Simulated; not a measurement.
# The sulfur atom (triplet): wave-function methods side by side, def2-TZVP, part 2 of 2

Gaussian basis; def2-TZVP, core rule «outside noble gas», up to 5 orbitals frozen.

## Step 8: CCSDT(Q) on UHF

File in.yaml:

```yaml
crystal:
  periodic: [false, false, false]
  atoms:
    - {symbol: S, position_ang: [0.000000, 0.000000, 0.000000]}
basis:
  gaussian: {orbitals: def2-TZVP}
magnetization: {spin_polarized: true, initial_magnetization: 2}
correlation: {method: ccsdt_q, electrons: outside_noble_gas}
```

Command:

```
$ dft run in.yaml --threads 1 --pin off --events-out ev --progress --plain --max-ram 2393MiB
```

The program printed:

```text
Functional definition: HF
  name "HF"
  cite "Fock, Z. Phys. 61, 126 (1930) doi:10.1007/BF01340294"
  parent pbe
  exchange = exact_x
  correlation = 0
333 factors; integrals over basis functions are off by at most 4.1e-8 eV
mean field evaluation 1: about -10816.3116 eV, gradient 5.5e0 eV
mean field evaluation 2: about -10816.3119 eV, gradient 5.5e0 eV
mean field evaluation 4: about -10816.5741 eV, gradient 6.5e-1 eV
mean field evaluation 8: about -10816.5792 eV, gradient 1.2e-3 eV
mean field evaluation 16: about -10816.5792 eV, gradient 6.1e-2 eV
mean field evaluation 32: about -10816.5792 eV, gradient 1.8e-6 eV
mean field evaluation 64: about -10816.5792 eV, gradient 1.6e-2 eV
mean field -10816.57923246 eV, -397.5019550523 hartree, gradient 6.8e-6 eV, S^2 2.011968; 4 other end points of the search recorded, 0 dependent functions left out
5 core orbitals not correlated: weight in the atoms' cores, before any rotation towards them, 1.000 or more for the frozen orbitals, at most 0.000 for the correlated occupied ones
reference -10816.57923246 eV, -397.5019550523 hartree; 4, 2 occupied and 28, 30 virtual orbitals, 333 factors
second order -3.10662886 eV of doubles, -0.00000000 eV of singles
cycle   1  -3.59668552 eV  change   -4.9e-1 eV  update   5.4e-2
cycle   2  -3.91232994 eV  change   -3.2e-1 eV  update   2.2e-2
cycle   3  -3.90407112 eV  change    8.3e-3 eV  update   4.2e-3
cycle   4  -3.90761547 eV  change   -3.5e-3 eV  update   1.9e-3
cycle   5  -3.90643801 eV  change    1.2e-3 eV  update   4.5e-4
cycle   6  -3.90678055 eV  change   -3.4e-4 eV  update   1.4e-4
cycle   7  -3.90693479 eV  change   -1.5e-4 eV  update   4.2e-5
cycle   8  -3.90685241 eV  change    8.2e-5 eV  update   1.4e-5
cycle   9  -3.90685608 eV  change   -3.7e-6 eV  update   3.8e-6
cycle  10  -3.90685805 eV  change   -2.0e-6 eV  update   1.0e-6
cycle  11  -3.90685758 eV  change    4.7e-7 eV  update   3.3e-7
perturbative correction -0.00339031 eV, -0.0001245915 hartree
Total energy: -10820.48948036 eV, -397.6456540119 hartree
```

Wall time 2.6 s (1 thread of Arm Neoverse V2, shared host).

From the report: ⟨S²⟩ of the determinant 2.012 (pure triplet: 2.00); correlation -3.9102 eV; T1 0.010; largest double amplitude 0.06.

## Step 9: CASSCF and MRCISD+Q, 6 electrons in 4 orbitals

File in.yaml:

```yaml
crystal:
  periodic: [false, false, false]
  atoms:
    - {symbol: S, position_ang: [0.000000, 0.000000, 0.000000]}
basis:
  gaussian: {orbitals: def2-TZVP}
magnetization: {spin_polarized: false, initial_magnetization: 2}
correlation: {method: fic_mrcisd_q, electrons: outside_noble_gas, active_space: {window: {electrons: 6, orbitals: 4}, shells: [{species: S, l: s, shell: 3}, {species: S, l: p, shell: 3}]}}
```

Launched as before.

The program printed:

```text
Functional definition: HF
  name "HF"
  cite "Fock, Z. Phys. 61, 126 (1930) doi:10.1007/BF01340294"
  parent pbe
  exchange = exact_x
  correlation = 0
333 factors; integrals over basis functions are off by at most 4.1e-8 eV
mean field evaluation 1: about -10816.2282 eV, gradient 5.6e0 eV
mean field evaluation 2: about -10816.2282 eV, gradient 5.6e0 eV
mean field evaluation 4: about -10816.4237 eV, gradient 3.7e-1 eV
mean field evaluation 8: about -10816.4238 eV, gradient 1.1e-3 eV
mean field evaluation 16: about -10816.4238 eV, gradient 1.9e-4 eV
mean field evaluation 32: about -10816.4238 eV, gradient 2.5e-3 eV
mean field -10816.42384896 eV, -397.4962448138 hartree, gradient 2.5e-6 eV, S^2 2.000000; 3 other end points of the search recorded, 0 dependent functions left out
reference -10816.42384896 eV, -397.4962448138 hartree; 9, 7 occupied and 28, 30 virtual orbitals, 333 factors
state -10816.42384896 eV, -397.4962448138 hartree
contracted CI cycle   1: correlation 0.00000000 eV, 0.0000000000 hartree, residual 1.59e1 eV
contracted CI cycle   2: correlation -3.64586319 eV, -0.1339830011 hartree, residual 2.72e0 eV
contracted CI cycle   3: correlation -3.76759794 eV, -0.1384566706 hartree, residual 5.48e-1 eV
contracted CI cycle   4: correlation -3.77212406 eV, -0.1386230025 hartree, residual 1.05e-1 eV
contracted CI cycle   5: correlation -3.77228672 eV, -0.1386289799 hartree, residual 3.10e-2 eV
contracted CI cycle   6: correlation -3.77229440 eV, -0.1386292623 hartree, residual 5.27e-3 eV
contracted CI cycle   7: correlation -3.77229466 eV, -0.1386292717 hartree, residual 1.09e-3 eV
state -10816.42384896 eV, -397.4962448138 hartree; corrected -10820.46373431 eV, -397.6447078620 hartree
Total energy: -10820.46373431 eV, -397.6447078620 hartree
Checks for a lower state left out: starts, orbital_swaps
```

It took 0.39 s on 1 thread of Arm Neoverse V2, shared host.

From the report: 2 determinants; active occupations 2.00, 2.00, 1.00, 1.00.

## Step 10: CASSCF and MRCISD+Q(relaxed), 6 electrons in 4 orbitals

File in.yaml:

```yaml
crystal:
  periodic: [false, false, false]
  atoms:
    - {symbol: S, position_ang: [0.000000, 0.000000, 0.000000]}
basis:
  gaussian: {orbitals: def2-TZVP}
magnetization: {spin_polarized: false, initial_magnetization: 2}
correlation: {method: fic_mrcisd_q_relaxed, electrons: outside_noble_gas, active_space: {window: {electrons: 6, orbitals: 4}, shells: [{species: S, l: s, shell: 3}, {species: S, l: p, shell: 3}]}}
```

The command is unchanged.

The program printed:

```text
Functional definition: HF
  name "HF"
  cite "Fock, Z. Phys. 61, 126 (1930) doi:10.1007/BF01340294"
  parent pbe
  exchange = exact_x
  correlation = 0
333 factors; integrals over basis functions are off by at most 4.1e-8 eV
mean field evaluation 1: about -10816.2282 eV, gradient 5.6e0 eV
mean field evaluation 2: about -10816.2282 eV, gradient 5.6e0 eV
mean field evaluation 4: about -10816.4237 eV, gradient 3.7e-1 eV
mean field evaluation 8: about -10816.4238 eV, gradient 1.1e-3 eV
mean field evaluation 16: about -10816.4238 eV, gradient 1.9e-4 eV
mean field evaluation 32: about -10816.4238 eV, gradient 2.5e-3 eV
mean field -10816.42384896 eV, -397.4962448138 hartree, gradient 2.5e-6 eV, S^2 2.000000; 3 other end points of the search recorded, 0 dependent functions left out
reference -10816.42384896 eV, -397.4962448138 hartree; 9, 7 occupied and 28, 30 virtual orbitals, 333 factors
state -10816.42384896 eV, -397.4962448138 hartree
contracted CI cycle   1: correlation 0.00000000 eV, 0.0000000000 hartree, residual 1.59e1 eV
contracted CI cycle   2: correlation -3.64586319 eV, -0.1339830011 hartree, residual 2.72e0 eV
contracted CI cycle   3: correlation -3.76759794 eV, -0.1384566706 hartree, residual 5.48e-1 eV
contracted CI cycle   4: correlation -3.77212406 eV, -0.1386230025 hartree, residual 1.05e-1 eV
contracted CI cycle   5: correlation -3.77228672 eV, -0.1386289799 hartree, residual 3.10e-2 eV
contracted CI cycle   6: correlation -3.77229440 eV, -0.1386292623 hartree, residual 5.27e-3 eV
contracted CI cycle   7: correlation -3.77229466 eV, -0.1386292717 hartree, residual 1.09e-3 eV
state -10816.42384896 eV, -397.4962448138 hartree; corrected -10820.46373431 eV, -397.6447078620 hartree
Total energy: -10820.46373431 eV, -397.6447078620 hartree
Checks for a lower state left out: starts, orbital_swaps
```

Wall time 0.42 s (1 thread of Arm Neoverse V2, shared host).

From the report: 2 determinants; active occupations 2.00, 2.00, 1.00, 1.00.

## Step 11: CASSCF and NEVPT4(SD), 6 electrons in 4 orbitals

File in.yaml:

```yaml
crystal:
  periodic: [false, false, false]
  atoms:
    - {symbol: S, position_ang: [0.000000, 0.000000, 0.000000]}
basis:
  gaussian: {orbitals: def2-TZVP}
magnetization: {spin_polarized: false, initial_magnetization: 2}
correlation: {method: fic_nevpt4_sd, electrons: outside_noble_gas, active_space: {window: {electrons: 6, orbitals: 4}, shells: [{species: S, l: s, shell: 3}, {species: S, l: p, shell: 3}]}}
```

The command is unchanged.

The program printed:

```text
Functional definition: HF
  name "HF"
  cite "Fock, Z. Phys. 61, 126 (1930) doi:10.1007/BF01340294"
  parent pbe
  exchange = exact_x
  correlation = 0
333 factors; integrals over basis functions are off by at most 4.1e-8 eV
mean field evaluation 1: about -10816.2282 eV, gradient 5.6e0 eV
mean field evaluation 2: about -10816.2282 eV, gradient 5.6e0 eV
mean field evaluation 4: about -10816.4237 eV, gradient 3.7e-1 eV
mean field evaluation 8: about -10816.4238 eV, gradient 1.1e-3 eV
mean field evaluation 16: about -10816.4238 eV, gradient 1.9e-4 eV
mean field evaluation 32: about -10816.4238 eV, gradient 2.5e-3 eV
mean field -10816.42384896 eV, -397.4962448138 hartree, gradient 2.5e-6 eV, S^2 2.000000; 3 other end points of the search recorded, 0 dependent functions left out
reference -10816.42384896 eV, -397.4962448138 hartree; 9, 7 occupied and 28, 30 virtual orbitals, 333 factors
state -10816.42384896 eV, -397.4962448138 hartree
state -10816.42384896 eV, -397.4962448138 hartree; corrected -10820.36123388 eV, -397.6409410410 hartree
Total energy: -10820.36123388 eV, -397.6409410410 hartree
Checks for a lower state left out: starts, orbital_swaps
```

Wall time 0.39 s (1 thread of Arm Neoverse V2, shared host).

From the report: 2 determinants; active occupations 2.00, 2.00, 1.00, 1.00.

## Step 12: CASSCF and NEVPT2, 6 electrons in 4 orbitals

File in.yaml:

```yaml
crystal:
  periodic: [false, false, false]
  atoms:
    - {symbol: S, position_ang: [0.000000, 0.000000, 0.000000]}
basis:
  gaussian: {orbitals: def2-TZVP}
magnetization: {spin_polarized: false, initial_magnetization: 2}
correlation: {method: sc_nevpt2, electrons: outside_noble_gas, active_space: {window: {electrons: 6, orbitals: 4}, shells: [{species: S, l: s, shell: 3}, {species: S, l: p, shell: 3}]}}
```

The command is unchanged.

The program printed:

```text
Functional definition: HF
  name "HF"
  cite "Fock, Z. Phys. 61, 126 (1930) doi:10.1007/BF01340294"
  parent pbe
  exchange = exact_x
  correlation = 0
333 factors; integrals over basis functions are off by at most 4.1e-8 eV
mean field evaluation 1: about -10816.2282 eV, gradient 5.6e0 eV
mean field evaluation 2: about -10816.2282 eV, gradient 5.6e0 eV
mean field evaluation 4: about -10816.4237 eV, gradient 3.7e-1 eV
mean field evaluation 8: about -10816.4238 eV, gradient 1.1e-3 eV
mean field evaluation 16: about -10816.4238 eV, gradient 1.9e-4 eV
mean field evaluation 32: about -10816.4238 eV, gradient 2.5e-3 eV
mean field -10816.42384896 eV, -397.4962448138 hartree, gradient 2.5e-6 eV, S^2 2.000000; 3 other end points of the search recorded, 0 dependent functions left out
reference -10816.42384896 eV, -397.4962448138 hartree; 9, 7 occupied and 28, 30 virtual orbitals, 333 factors
state -10816.42384896 eV, -397.4962448138 hartree
state -10816.42384896 eV, -397.4962448138 hartree; corrected -10819.46991418 eV, -397.6081856461 hartree
Total energy: -10819.46991418 eV, -397.6081856461 hartree
Checks for a lower state left out: starts, orbital_swaps
```

It took 0.24 s on 1 thread of Arm Neoverse V2, shared host.

From the report: 2 determinants; active occupations 2.00, 2.00, 1.00, 1.00.

## Step 13: Natural occupations

Natural occupations of the CASSCF valence state about the gap (report; correlated orbitals 1 to 4): 2.000, 2.000, 1.000, 1.000. The count of effectively unpaired electrons, Σ n²(2 − n)², is 2.00; a single determinant of this spin has 2.

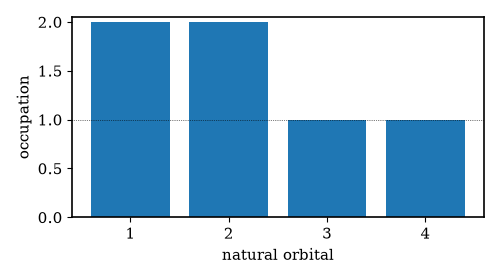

Natural occupations of the CASSCF valence state.

## Step 14: All levels against the top one

The yardstick is UCCSDT(Q), where the cluster series has nearly closed. Rows without a time come out of other runs: HF, MP2 and CCSD of CCSD(T), CCSDT of CCSDT(Q), CASSCF and MRCISD of the multireference runs.

Differences are taken before rounding.

| method | energy from the lowest RHF (meV) | from UCCSDT(Q) (meV) | time |
| --- | --- | --- | --- |
| RHF | 0.0 | +4065.6 |  |
| UHF | -155.4 | +3910.2 |  |
| RMP2 | -3295.6 | +770.1 |  |
| UMP2 | -3262.0 | +803.6 |  |
| CISD | -3818.9 | +246.8 | 1.1 s |
| RCCSD | -3905.1 | +160.5 |  |
| UCCSD | -3913.6 | +152.0 |  |
| RCCSD(T) | -4037.2 | +28.4 | 0.42 s |
| UCCSD(T) | -4040.4 | +25.2 | 0.39 s |
| BCCD(T) | -4037.2 | +28.4 | 0.54 s |
| RCCSDT | -4058.7 | +6.9 |  |
| UCCSDT | -4062.2 | +3.4 |  |
| RCCSDT(Q) | -4062.4 | +3.2 | 2.8 s |
| UCCSDT(Q) | -4065.6 | 0 | 2.6 s |
| CASSCF valence | 0.0 | +4065.6 |  |
| NEVPT2 valence | -3046.1 | +1019.6 | 0.24 s |
| NEVPT4(SD) valence | -3937.4 | +128.2 | 0.39 s |
| MRCISD valence | -3772.3 | +293.3 |  |
| MRCISD+Q valence | -4039.9 | +25.7 | 0.39 s |
| MRCISD+Q(relaxed) valence | -4039.9 | +25.7 | 0.42 s |

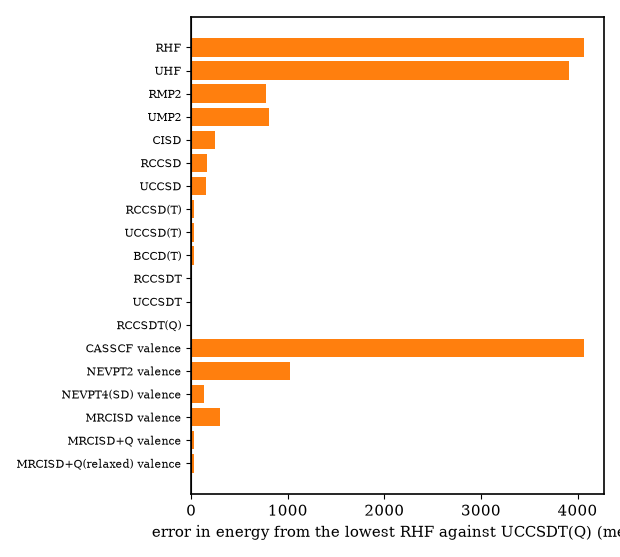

Error of each method against UCCSDT(Q).

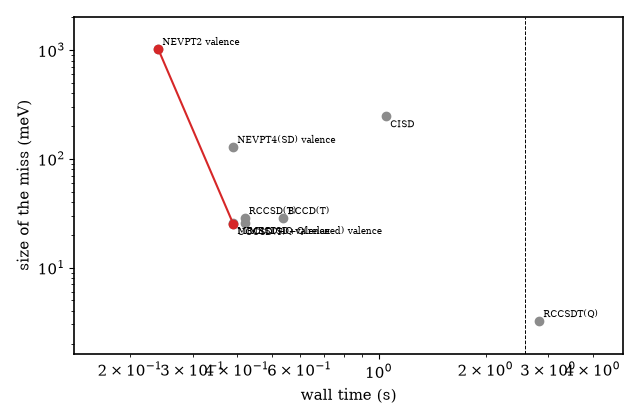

Accuracy for the time spent; red marks the levels that beat every quicker one drawn (of those quicker than the yardstick), and the dashed line is the time of UCCSDT(Q). Times are from a shared host. Runs this short are mostly start-up, so their order is noise.

## Step 15: Results

What follows sums up all 2 parts.

| quantity | value |
| --- | --- |
| UCCSDT(Q) below the RHF energy | -4.0656 eV |
| RMP2 from UCCSDT(Q) | +770.1 meV |
| UMP2 from UCCSDT(Q) | +803.6 meV |
| RCCSD from UCCSDT(Q) | +160.5 meV |
| RCCSD(T) from UCCSDT(Q) | +28.4 meV |
| UCCSD(T) from UCCSDT(Q) | +25.2 meV |
| RCCSDT(Q) from UCCSDT(Q) | +3.2 meV |
| NEVPT2 valence from UCCSDT(Q) | +1019.6 meV |
| NEVPT4(SD) valence from UCCSDT(Q) | +128.2 meV |
| MRCISD+Q valence from UCCSDT(Q) | +25.7 meV |
| levels within 1 kcal/mol (43 meV) | RCCSD(T), UCCSD(T), BCCD(T), RCCSDT, UCCSDT, RCCSDT(Q), MRCISD+Q valence, MRCISD+Q(relaxed) valence |
| T1 diagnostic | 0.015 |
| effectively unpaired electrons | 2.00 |

RCCSD(T) misses by +28.4 meV, 0.7 % of the correlation energy. One determinant dominates. Of the multireference levels listed MRCISD+Q valence comes nearest in total energy (+25.7 meV), which doesn't show that its space is the better one. These misses are within one basis, not against nature; the frozen cores of restricted and unrestricted runs differ, which can shift their rows.
